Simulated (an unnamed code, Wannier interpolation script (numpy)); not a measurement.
## Strain and the Hall conductivities of YHg

Aim: follow the Hall conductivities of YHg as the cell is strained.

Main program and level: unnamed code; PBE, plane waves, spinors with spin–orbit coupling; Wannier interpolation.

## (1) The starting structure

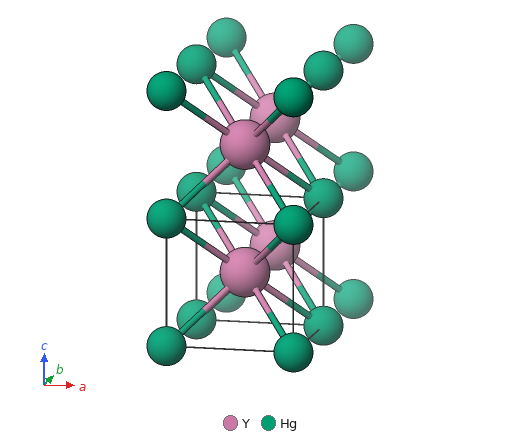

The cell as given, slightly off an axis (yttrium pink, mercury teal). 1×2×2 cells are drawn. Some periodic images of atoms are drawn too.

The cell is taken from the Crystallography Open Database. 

## (2) The state with spin–orbit coupling, the unnamed code

A spin Hall current needs spin–orbit coupling here, so the states are spinors from the start. The run fixes the density and the energy scale for the windows of the Wannier step. A path through the zone is solved too, as a test for the model.

Contents of input.yaml:

```yaml
crystal:
  lattice:
    - [3.68, 0.0, 0.0]
    - [0.0, 3.68, 0.0]
    - [0.0, 0.0, 3.68]
  atoms:
    - { symbol: "Y", position: [0.5, 0.5, 0.5] }
    - { symbol: Hg, position: [0.0, 0.0, 0.0] }
kpoints:
  mp_grid: { grid: [6, 6, 6] }
  band_path:
    path:
      - [0.0, 0.0, 0.0]
      - [0.0, 0.5, 0.0]
      - [0.5, 0.5, 0.0]
      - [0.0, 0.0, 0.0]
      - [0.5, 0.5, 0.5]
      - [0.0, 0.5, 0.0]
    npoints: 15
scf:
  occupations: { method: fermi_dirac, width: 0.05 }
  n_extra_bands: 23
  max_iter: 120
hamiltonian:
  xc: pbe
magnetization:
  noncollinear: true
  spin_orbit: true
output:
  write_bands: true
  eigenvalues: true
checkpoint:
  write: ck
```

Command:

```sh
> dft run input.yaml --threads 4 --pin off --max-ram 9216MiB --backend cpu --events-out ev --progress --plain --runs-dir out
```

Numbers of over 12 decimals in the logs are rounded to 6 here.

The log of the run:

```text
scf.n_extra_bands = 23 over 31 filled bands (N_el = 31.0): the run solves 54 bands
Engine: dft, x86_64-unknown-linux-gnu
Pseudopotentials: kind: paw_fr
Pseudopotential: Y, paw_fr, valence charge 11, recommended cutoff 420 eV (normal), Y.paw#standard-fr
Pseudopotential: Hg, paw_fr, valence charge 20, recommended cutoff 420 eV (normal), Hg.paw#standard-fr
Functional definition: PBE
[...]
k-point 0: bands = [... 27 lower, 7.4932, 14.2108, 14.2108, 14.2108, 14.2108, 17.3103, 17.3103, 17.7036, ... 19 higher]
  k-point 1: bands = [... 27 lower, 7.4794, 13.8938, 13.8938, 14.1458, 14.1458, 16.0968, 16.0968, 16.5584, ... 19 higher]
  k-point 2: bands = [... 27 lower, 7.7472, 12.0631, 12.0631, 14.0097, 14.0097, 15.1495, 15.1495, 15.4873, ... 19 higher]
  k-point 19: bands = [... 27 lower, 11.4695, 12.0815, 12.0815, 12.1362, 12.1362, 12.1362, 12.1362, 18.8112, ... 19 higher]
[key lines of the parts left out:]
SCF converged after 8 iterations
Magnetization: |M| = 0.0000 μB,  M = (+0.0000, +0.0000, +0.0000) μB
Free energy (F): -17704.641878 eV
Fermi energy:    13.971763 eV
```

It took 6.2 s on 4 threads of Intel Xeon Platinum 8488C (Sapphire Rapids), shared host; peak memory 0.61 GiB.

Numbers from this step:

| Quantity | Value |
| --- | --- |
| Fermi energy | 13.97 eV |

The run, held to time reversal, converged; its Fermi energy lies at 13.97 eV on this program's zero.

## (3) Wannier functions

The dense sums are done on a tight-binding model made from this coarse mesh. The frozen window covers the Fermi energy, where the model has to be best; the outer window reaches high to give the trial orbitals states to project on.

Trial orbitals: Y 5s, Y 5p, Y 4d, Hg 6s, Hg 6p and Hg 5d (36 spinor functions). The windows are counted from the Fermi energy of the run before: outer to 29.2 eV above it, frozen to 3.0 eV.

input.yaml, the sections that differ from step 2:

```yaml
kpoints:
  mp_grid: { grid: [6, 6, 6] }
checkpoint:
  read: ck
output:
  wannier:
    kmesh: [4, 4, 4]
    projections:
      - { species: "Y", l: s, shell: 5 }
      - { species: "Y", l: p, shell: 5 }
      - { species: "Y", l: d, shell: 4 }
      - { species: Hg, l: s, shell: 6 }
      - { species: Hg, l: p, shell: 6 }
      - { species: Hg, l: d, shell: 5 }
    seedname: w
    disentanglement: { window: [5.25, 43.13], frozen_window: [5.25, 16.97] }
# crystal, scf, hamiltonian, magnetization: as in step 2
```

The log of the run:

```text
Y: the file doesn't list 5p, so it is added from the neutral free atom; the dataset's partial waves leave at most 1.2e-3 of an orbital's norm unspanned inside its sphere
Hg: the file doesn't list 6p, so it is added from the neutral free atom; the dataset's partial waves leave at most 1.8e-3 of an orbital's norm unspanned inside its sphere
[...]
Crystal: 2 atoms, lattice volume = 49.836 Å³
[...]
k-point 0: bands = [... 27 lower, 7.4932, 14.2108, 14.2108, 14.2108, 14.2108, 17.3103, 17.3103, 17.7036, ... 19 higher]
  k-point 1: bands = [... 27 lower, 7.4794, 13.8938, 13.8938, 14.1458, 14.1458, 16.0968, 16.0968, 16.5584, ... 19 higher]
  k-point 2: bands = [... 27 lower, 7.7472, 12.0631, 12.0631, 14.0097, 14.0097, 15.1495, 15.1495, 15.4873, ... 19 higher]
  k-point 19: bands = [... 27 lower, 11.4695, 12.0816, 12.0816, 12.1362, 12.1362, 12.1362, 12.1362, 18.8111, ... 19 higher]
[key lines of the parts left out:]
SCF converged after 2 iterations
Magnetization: |M| = 0.0000 μB,  M = (+0.0000, +0.0000, +0.0000) μB
Free energy (F): -17704.641878 eV
Fermi energy:    13.971759 eV
```

Run time: 11 s. Hardware: 4 threads; peak memory 0.83 GiB.

The run warns that some states missed the solver's threshold; the test on the path below shows whether that reached the model.

The run wrote the overlaps, projections and energies for the next step.

## (4) Berry-phase sums

Now the model is summed over the zone. Several meshes show the convergence; the finer ones use the symmetry of the state to skip equivalent points.

A script picks the subspace from the projections, lowers the spread by a short descent, and takes spin and orbital operators from the orthonormalised projections. Pairs of states closer than 0.02 eV are damped in the spin and orbital sums (the key broadening serves the optics alone). Meshes are rounded to multiples of the Wannier mesh, and the results are averaged over the point group, which imposes its zeros and equalities. The tops of the windows are set anew from the energies on the Wannier mesh. The key l_leaves_out drops the listed p shells from the orbital operator. 

Contents of berry.in:

```
seed = w
model = projections
fermi_energy = 13.97176
temperature = 100
threads = 4
electrons = 15
meshes = 28 28 28  56 56 56  84 84 84
reduce_mesh = true
outer_window = 5.25 41.90
frozen_window = 5.25 16.97
subspace_iterations = 15
spread_steps = 150
start = atomic
l_leaves_out = 2 5  # p shells of the metals
broadening = 0.1
bands_file = bands.tsv
path = 0 0 0  0 0.5 0  0.5 0.5 0  0 0 0  0.5 0.5 0.5  0 0.5 0
check_window = 1.5
```

Command:

```sh
> python berry.py berry.in
```

The log of the run:

```text
Wannier interpolation of Berry-phase quantities

 bands 88, functions 36, k-points 64 (4 4 4), neighbours 6
 states in the outer window: 62 to 70; frozen: 16 to 22
 subspace: Omega_I = 37.9089 A^2 after 15 iterations; least singular value of the projections 8.97e-02; spread descent 149 steps; share on the trial orbitals 0.9887
 total spread 46.4901 A^2
   n      centre (A)                     spread (A^2)
   1    2.8225    1.8400    1.8399     1.6038
   2    0.8575    1.8400    1.8399     1.6038
   3    1.8399    1.8401    0.8575     1.6038
   4    1.8400    1.8400    0.8575     1.6038
   5    0.8575    1.8400    1.8401     1.6038
   6    2.8226    1.8401    1.8401     1.6038
[...]
sums are averaged over 96 operations of the point group (48 with time reversal)
 Fermi level of the model for 15 electrons at 100 K: 13.9300 eV (-42 meV from the typed one)

 bands on the path within 1.5 eV of the Fermi level: miss against the run's own, r.m.s. 25.0 meV, largest 83 meV (716 levels)
 model ready after 15 s

 anomalous Hall conductivity at the Fermi level (S/cm)
   mesh            T = 0: yz          zx          xy    |  T: yz          zx          xy       seconds   points summed
   28   28   28          0.0         0.0         0.0  |         0.0         0.0         0.0      14.5     21952
   56   56   56          0.0         0.0         0.0  |         0.0         0.0         0.0       5.2      7680
   84   84   84          0.0         0.0         0.0  |         0.0         0.0         0.0      12.2     18304
 mesh 28 28 28: spin Hall z:xy x:yz y:zx     320.8     320.8     320.8; orbital    1398.0    1398.0    1398.0; Nernst   0.000   0.000   0.000
 mesh 56 56 56: spin Hall z:xy x:yz y:zx     323.1     323.1     323.1; orbital    1395.4    1395.4    1395.4; Nernst   0.000   0.000   0.000
 mesh 84 84 84: spin Hall z:xy x:yz y:zx     323.4     323.4     323.4; orbital    1394.9    1394.9    1394.9; Nernst   0.000   0.000   0.000
 largest part removed by the averaging on the shifted mesh 28 28 28 (noise of model and mesh): ahc 0, shc 15, ohc 5

 at the Fermi level, T = 100 K: states below 15.000, density of states 1.894 /eV a cell
[...]
plasma energies xx yy zz (eV):    4.161    4.161    4.161
[...]
spin Hall conductivity ((hbar/e) S/cm); rows current, columns field
   x         0.0        0.0        0.0
             0.0        0.0      323.4
             0.0     -323.4        0.0
   y         0.0        0.0     -323.4
             0.0        0.0        0.0
           323.4        0.0        0.0
   z         0.0      323.4        0.0
          -323.4        0.0        0.0
             0.0        0.0        0.0
 orbital (atom-centred) Hall conductivity ((hbar/e) S/cm); rows current, columns field
   x         0.0        0.0        0.0
             0.0        0.0     1394.9
             0.0    -1394.9        0.0
   y         0.0        0.0    -1394.9
             0.0        0.0        0.0
          1394.9        0.0        0.0
   z         0.0     1394.9        0.0
         -1394.9        0.0        0.0
             0.0        0.0        0.0
[...]
done after 47 s
```

The job ended after 48 s (4 threads; peak memory 0.32 GiB; 2.5 min of CPU time).

Counting electrons on the dense mesh moves the Fermi energy by -42 meV from the typed one; the mesh and smearing of the self-consistent run and the miss of the model all enter. All sums of the script use the moved value.

The model follows the run's bands within 1.5 eV of the Fermi energy to 25 meV r.m.s. and 83 meV at worst, inside the 50 and 400 meV that were set as limits.

On the meshes from coarse to fine the spin Hall component z:xy at 100 K reads 321, 323 and 323 (hbar/e) S/cm. The last step changes it by under 1 %, so at the Fermi energy the sum has settled for this model.

T = 100 K, mesh [84, 84, 84]. Spin Hall conductivity, z:xy = x:yz = y:zx against shift of the Fermi energy, zero at the neutral filling:

```csv
shift of the Fermi energy (eV),"spin Hall conductivity, z:xy = x:yz = y:zx ((hbar/e) S/cm)"
-1.4,-33.9
-1.2,-98.2
-1.0,-116
-0.8,-61.3
-0.6,43.6
-0.4,208
-0.2,310
0.0,323
0.2,-29.7
0.4,58.7
0.6,95.6
0.8,-36.1
1.0,-225
1.2,-336
1.4,-624
```

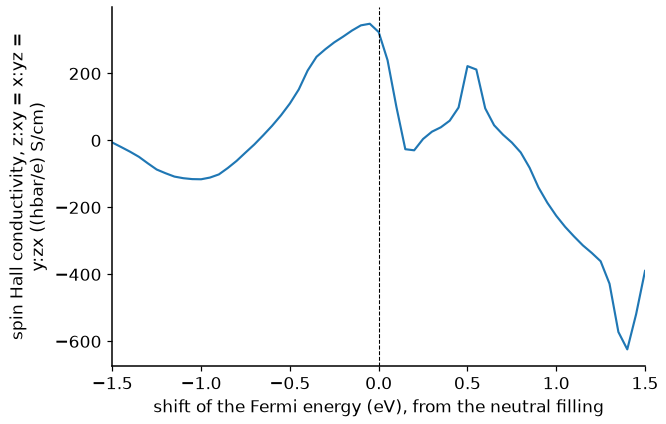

Spin Hall conductivity, z:xy = x:yz = y:zx against shift of the Fermi energy.

## (5) The state with spin–orbit coupling, the unnamed code

The cell is changed (axial strain +0.080, counted from the unstrained cell), and the chain is run anew.

The cell differs from the one that the last finished run ended in (a 3.680 → 3.541 Å, b 3.680 → 3.541 Å, c 3.680 → 3.974 Å).

input.yaml, the sections that differ from step 3:

```yaml
crystal:
  lattice:
    - [3.54108165, 0.0, 0.0]
    - [0.0, 3.54108165, 0.0]
    - [0.0, 0.0, 3.9744]
  atoms:
    - { symbol: "Y", position: [0.5, 0.5, 0.5] }
    - { symbol: Hg, position: [0.0, 0.0, 0.0] }
kpoints:
  mp_grid: { grid: [6, 6, 5] }
  band_path:
    path:
      - [0.0, 0.0, 0.0]
      - [0.0, 0.5, 0.0]
      - [0.5, 0.5, 0.0]
      - [0.0, 0.0, 0.0]
      - [0.0, 0.0, 0.5]
      - [0.0, 0.5, 0.5]
    npoints: 15
output:
  write_bands: true
  eigenvalues: true
checkpoint:
  write: ck
# scf, hamiltonian, magnetization: as in step 3
```

Command:

```sh
> dft run input.yaml --threads 4 --pin off --max-ram 9216MiB --backend cpu --events-out ev --progress --plain --runs-dir out
```

The log of the run:

```text
[...]
Crystal: 2 atoms, lattice volume = 49.836 Å³
Basis set: ecut = 420 eV, 969 PW (Γ)
Bands: 54, of which v1, the nominal top of the filled ones, is band 31 counted from 1 (30 counted from 0)
Symmetry: 16 space group operations + 16 with time reversal
[...]
k-points: 30 of 180
Projection manifold: j_resolved (fully-relativistic pseudo-atomic orbitals)
[...]
k-point 0: bands = [... 27 lower, 7.5565, 14.0023, 14.0023, 14.2126, 14.2126, 16.6196, 16.6196, 17.6076, ... 19 higher]
  k-point 1: bands = [... 27 lower, 7.5634, 13.0843, 13.0843, 13.8915, 13.8915, 16.1740, 16.1740, 16.6340, ... 19 higher]
  k-point 2: bands = [... 27 lower, 8.0428, 10.7256, 10.7256, 13.7110, 13.7110, 15.4025, 15.4025, 15.7354, ... 19 higher]
  k-point 29: bands = [... 27 lower, 11.0794, 11.8944, 11.8944, 12.3594, 12.3594, 13.1909, 13.1909, 17.4753, ... 19 higher]
[key lines of the parts left out:]
SCF converged after 8 iterations
Magnetization: |M| = 0.0000 μB,  M = (+0.0000, +0.0000, +0.0000) μB
Free energy (F): -17704.609538 eV
Fermi energy:    13.798146 eV
```

Run time: 6.6 s. Hardware: 4 threads; peak memory 0.61 GiB; 22 s of CPU time.

Read from the output:

```yaml
fermi_energy: 13.80 eV
```

The run, held to time reversal, converged; its Fermi energy lies at 13.80 eV on this program's zero.

## (6) Overlaps and projections

The Wannier step is made anew for this run.

Trial orbitals: Y 5s, Y 5p, Y 4d, Hg 6s, Hg 6p and Hg 5d (36 spinor functions). The windows are counted from the Fermi energy of the run before: outer to 29.2 eV above it, frozen to 3.0 eV.

input.yaml, the sections that differ from step 5:

```yaml
kpoints:
  mp_grid: { grid: [6, 6, 5] }
checkpoint:
  read: ck
output:
  wannier:
    kmesh: [4, 4, 4]
    projections:
      - { species: "Y", l: s, shell: 5 }
      - { species: "Y", l: p, shell: 5 }
      - { species: "Y", l: d, shell: 4 }
      - { species: Hg, l: s, shell: 6 }
      - { species: Hg, l: p, shell: 6 }
      - { species: Hg, l: d, shell: 5 }
    seedname: w
    disentanglement: { window: [5.25, 42.96], frozen_window: [5.25, 16.8] }
# crystal, scf, hamiltonian, magnetization: as in step 5
```

The log of the run:

```text
[...]
Crystal: 2 atoms, lattice volume = 49.836 Å³
Basis set: ecut = 420 eV, 969 PW (Γ)
Bands: 54, of which v1, the nominal top of the filled ones, is band 31 counted from 1 (30 counted from 0)
Symmetry: 16 space group operations + 16 with time reversal
[...]
k-points: 30 of 180
Projection manifold: j_resolved (fully-relativistic pseudo-atomic orbitals)
[...]
k-point 0: bands = [... 27 lower, 7.5565, 14.0023, 14.0023, 14.2126, 14.2126, 16.6196, 16.6196, 17.6076, ... 19 higher]
  k-point 1: bands = [... 27 lower, 7.5633, 13.0843, 13.0843, 13.8915, 13.8915, 16.1741, 16.1741, 16.6341, ... 19 higher]
  k-point 2: bands = [... 27 lower, 8.0427, 10.7256, 10.7256, 13.7110, 13.7110, 15.4025, 15.4025, 15.7354, ... 19 higher]
  k-point 29: bands = [... 27 lower, 11.0794, 11.8944, 11.8944, 12.3594, 12.3594, 13.1909, 13.1909, 17.4754, ... 19 higher]
[key lines of the parts left out:]
SCF converged after 2 iterations
Magnetization: |M| = 0.0000 μB,  M = (+0.0000, +0.0000, +0.0000) μB
Free energy (F): -17704.609538 eV
Fermi energy:    13.798163 eV
```

Wall time 16 s (4 threads); peak memory 0.84 GiB; 53 s of CPU time.

The run warns that some states missed the solver's threshold; the test on the path below shows whether that reached the model.

The run wrote the overlaps, projections and energies for the next step.

## (7) Interpolation on dense meshes

The script again builds its own model from the overlaps and sums it.

Contents of berry.in:

```
seed = w
model = projections
fermi_energy = 13.79815
temperature = 100
threads = 4
electrons = 15
meshes = 20 20 20  44 44 44  68 68 68
reduce_mesh = true
outer_window = 5.25 41.98
frozen_window = 5.25 16.80
subspace_iterations = 15
spread_steps = 150
start = atomic
l_leaves_out = 2 5  # p shells of the metals
broadening = 0.05
bands_file = bands.tsv
path = 0 0 0  0 0.5 0  0.5 0.5 0  0 0 0  0 0 0.5  0 0.5 0.5
check_window = 1.5
```

Command:

```sh
> python berry.py berry.in
```

The log of the run:

```text
Wannier interpolation of Berry-phase quantities

 bands 88, functions 36, k-points 64 (4 4 4), neighbours 6
 states in the outer window: 62 to 70; frozen: 18 to 22
 subspace: Omega_I = 38.1020 A^2 after 15 iterations; least singular value of the projections 8.74e-02; spread descent 150 steps; share on the trial orbitals 0.9894
 total spread 47.1077 A^2
   n      centre (A)                     spread (A^2)
   1    0.9612    1.9680    1.9873     1.6490
   2    2.5785    1.5662    1.9871     1.6497
   3    1.7699    1.7720    3.0476     1.5694
   4    1.7710    1.7691    0.9269     1.5695
   5    2.5422    2.0881    1.9873     1.6593
   6    0.9964    1.4597    1.9872     1.6586
[...]
sums are averaged over 32 operations of the point group (16 with time reversal)
 Fermi level of the model for 15 electrons at 100 K: 13.8904 eV (+92 meV from the typed one)

 bands on the path within 1.5 eV of the Fermi level: miss against the run's own, r.m.s. 18.7 meV, largest 85 meV (718 levels)
 model ready after 15 s

 anomalous Hall conductivity at the Fermi level (S/cm)
   mesh            T = 0: yz          zx          xy    |  T: yz          zx          xy       seconds   points summed
   20   20   20          0.0         0.0         0.0  |         0.0         0.0         0.0       5.6      8000
   44   44   44          0.0         0.0         0.0  |         0.0         0.0         0.0       5.5      8064
   68   68   68          0.0         0.0         0.0  |         0.0         0.0         0.0      17.3     25920
 mesh 20 20 20: spin Hall z:xy x:yz y:zx     256.7     265.4     230.0; orbital    1340.1    1323.7    1790.2; Nernst   0.000   0.000   0.000
 mesh 44 44 44: spin Hall z:xy x:yz y:zx     295.3     276.8     242.1; orbital    1345.7    1333.7    1793.3; Nernst   0.000   0.000   0.000
 mesh 68 68 68: spin Hall z:xy x:yz y:zx     279.4     269.9     236.7; orbital    1347.5    1334.1    1788.9; Nernst   0.000   0.000   0.000
 largest part removed by the averaging on the shifted mesh 20 20 20 (noise of model and mesh): ahc 2, shc 20, ohc 19

 at the Fermi level, T = 100 K: states below 14.996, density of states 2.208 /eV a cell
[...]
plasma energies xx yy zz (eV):    4.202    4.202    4.682
[...]
spin Hall conductivity ((hbar/e) S/cm); rows current, columns field
   x         0.0        0.0        0.0
             0.0        0.0      269.9
             0.0     -236.7        0.0
   y         0.0        0.0     -269.9
             0.0        0.0        0.0
           236.7        0.0        0.0
   z         0.0      279.4        0.0
          -279.4        0.0        0.0
             0.0        0.0        0.0
 orbital (atom-centred) Hall conductivity ((hbar/e) S/cm); rows current, columns field
   x         0.0        0.0        0.0
             0.0        0.0     1334.1
             0.0    -1788.9        0.0
   y         0.0        0.0    -1334.1
             0.0        0.0        0.0
          1788.9        0.0        0.0
   z         0.0     1347.5        0.0
         -1347.5        0.0        0.0
             0.0        0.0        0.0
[...]
done after 44 s
```

The job ended after 44 s (4 threads; peak memory 0.33 GiB; 2.3 min of CPU time).

Counting electrons on the dense mesh moves the Fermi energy by +92 meV from the typed one; the mesh and smearing of the self-consistent run and the miss of the model all enter. All sums of the script use the moved value.

The model follows the run's bands within 1.5 eV of the Fermi energy to 19 meV r.m.s. and 85 meV at worst, inside the 50 and 400 meV that were set as limits.

On the meshes from coarse to fine the spin Hall component z:xy at 100 K reads 257, 295 and 279 (hbar/e) S/cm. The last step changes it by about 6 %.

(Part 1 of 2 ends here.)

[Logs and program files are shortened in this print: banners, set-up blocks, solver, clock and traceback lines can be left out without a mark of their own.]

[Logs are printed without paths, hosts, clocks, repeated set-up lines and the standing remarks that a program may print on its own settings, such as how far it seeks lower states.]

[Hosts, paths, dates, database ids (printed as entryN), source tags and the programs' standing remarks are cut or masked in the printed files.]

[Where a cell is said to come from a database of computed structures, the database is the Materials Project.]

[Lattice constants of own cells that a recipe calls measured were typed without a cited source.]
